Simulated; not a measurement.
# How the atoms sit in Sn₄P₃

Sn₄P₃, trigonal, space group R3̄m (No. 166); a = 4.015 Å and c = 36.016 Å. The picture shows the structure after relaxing cell and atoms with PBE.

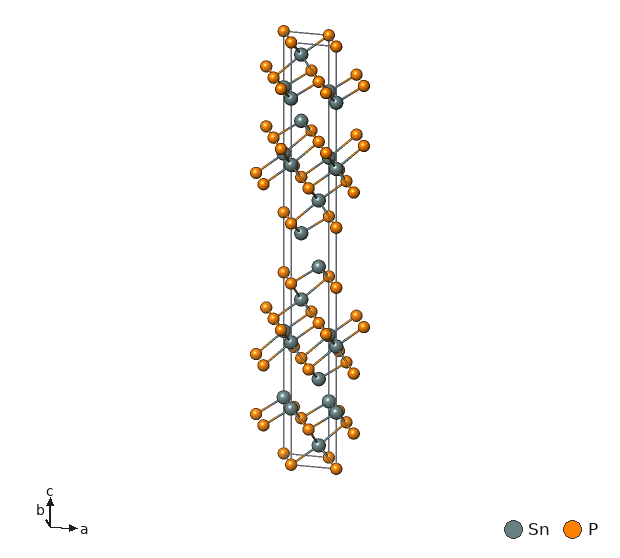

The frame is the conventional cell. Atoms beyond the cell are drawn where they complete the neighbours of those inside.

Of the 12 Sn atoms in the cell, 6 have six P neighbours, three at 2.80 Å and three at 2.98 Å, at the corners of a distorted octahedron. The other 6 have three P neighbours, 2.68 Å away. Each P is bound to six Sn. The bonds drawn link the atoms into layers; none run from one layer to the next.

The conventional cell holds 3 formula units in 502.7 Å³, which makes a density of 5.63 g/cm³.

The run (cell relaxation, PBE, Sn4P3, 7 atoms, k-mesh 9×9×9, cutoff 420 eV) took 76 s on 4 threads of Arm Neoverse V1, shared host.
